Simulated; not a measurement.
**PbSe (Cmcm): levels without and with spin-orbit coupling, by script**

Wanted for PbSe (Cmcm): the levels without and with spin-orbit coupling.

Program: an electronic-structure code, driven from Python. The levels of theory stand in the script. These are calculated values, not measurements.

## Step 1: The structure

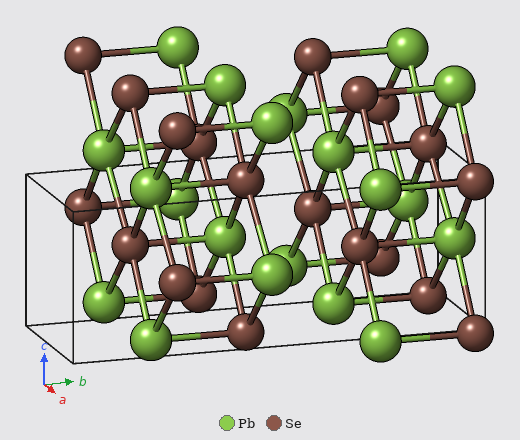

The starting structure, viewed slightly off an axis; lead green, selenium brown. 2×1×2 cells are drawn. The cell is the conventional one. Atoms on cell faces are repeated.

The script holds or builds the structure itself.

## Step 2: The code

soc_pbse.py

```python
import warnings

import dft as az

warnings.simplefilter("ignore", az.DeckWarning)

system = (
    az.Lattice.of((2.154877, -6.133947, 0.0), (2.154877, 6.133947, 0.0), (0.0, 0.0, 4.450494))
    .atom("Pb", (0.631761, 0.368239, 0.75))
    .atom("Pb", (0.368239, 0.631761, 0.25))
    .atom("Se", (0.86129, 0.13871, 0.75))
    .atom("Se", (0.13871, 0.86129, 0.25))
)

calculation = (
    system.calculation()
    .functional("LDA")
    .kpoints(4)
    .occupations("cold", width=0.01)
    .band_table()
)
for label, variant in (("scalar-relativistic", calculation), ("spin-orbit", calculation.spin(soc=True))):
    summary = variant.run(threads=1, backend="cpu").report
    zero = summary["band_edges_ev"][0] if summary.get("band_edges_ev") else summary["fermi_energy_ev"]
    near = [round(e - zero, 3) for e in summary["eigenvalues_ev"][0] if abs(e - zero) < 4]
    print(label)
    print("  band edges (eV):", [round(e, 3) for e in summary.get("band_edges_ev") or []] or "none reported")
    print("  levels at k =", summary["kpoints_frac"][0], "within 4 eV of the zero:", near)
```

## Step 3: The run

Command:

```sh
$ python soc_pbse.py
```

The program printed:

```text
scalar-relativistic
  band edges (eV): [7.73, 8.839]
  levels at k = [0.0, 0.0, 0.0] within 4 eV of the zero: [-2.767, -2.095, -1.493, -1.231, -0.336]
spin-orbit
  band edges (eV): [7.682, 8.434]
  levels at k = [0.0, 0.0, 0.0] within 4 eV of the zero: [-2.878, -2.878, -2.051, -2.051, -1.741, -1.741, -1.146, -1.146, -0.305, -0.305, 3.46, 3.46]
```

It took 34 s on 1 thread of Arm Neoverse V1, shared host; peak memory 0.78 GiB.

## Step 4: What each run gave

From the records of these 2 runs:

```
run  spin-orbit  energy (eV/atom)  gap on the mesh (eV)  iterations in all  CPU time (s)
  1     not set        -8493.2602                  1.11                  7           4.4
  2         yes        -8511.6923                  0.75                  8            29
```

Totals under unlike functionals or potentials can't be compared directly.

## Step 5: Results

| quantity | value |
| --- | --- |
| runs compared | 2 |
| gap on the mesh | 0.75 (with spin-orbit coupling) to 1.11 eV (without spin-orbit coupling) |

What this shows: The gap on the mesh runs from 0.75 eV (with spin-orbit coupling) to 1.11 eV (without spin-orbit coupling). In CPU time, run 2 (with spin-orbit coupling) cost about 6.5 times as much as run 1 (without spin-orbit coupling). Caveats:
- The computed bands are complete only to about 2.1 eV above the Fermi level.
- The structure comes from a database of computed cells and needn't be a stable or known phase.
- Levels are Kohn-Sham eigenvalues on this mesh.
- With spin-orbit coupling each level holds one electron and, with inversion or at time-reversal points, comes in pairs; a window in energy can cut a split set.
